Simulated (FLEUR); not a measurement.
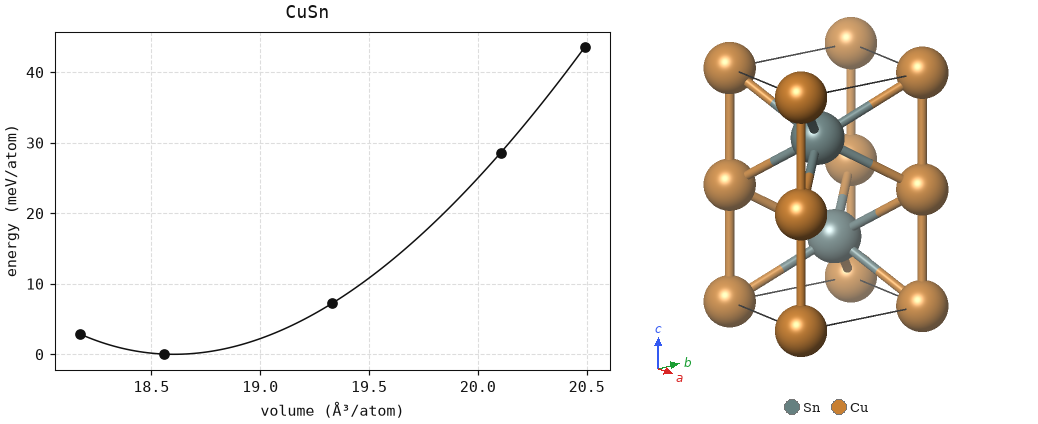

Calculation (FLEUR MaX-R8.1 (later development tree)): all-electron LAPW DFT, no spin polarisation; energies at scaled volumes of the given cell, shape and fractions fixed, counted from the fit's minimum, third-order Birch-Murnaghan fit. Level: r2SCAN.

- k mesh: 7×7×5
- occupations: Fermi–Dirac
- smearing width: 0.05 eV
- potentials: all electron
- program settings: basis FLAPW, kmax 4.54 1/bohr

Cell as given: a = 4.190 Å, b = 4.190 Å, c = 5.086 Å, α = 90.00°, β = 90.00°, γ = 120.00°; 4 atoms.

Caption: Energy against volume for CuSn, space group P6_3/mmc (No. 194). The conventional cell is drawn beside the plot.

A third-order Birch–Murnaghan fit gives V0 = 18.60 Å³/atom, B0 = 87.9 GPa and B′ = 4.8. The energy is 2.88 meV/atom at volume 18.17 Å³/atom and 43.57 meV/atom at 20.49 Å³/atom; the lowest computed point is at volume 18.56 Å³/atom (0.02 meV/atom), and no other minimum shows.

Limits of the calculation: shape and atomic fractions are frozen while scaling, which makes layered, chain and framework solids too stiff.
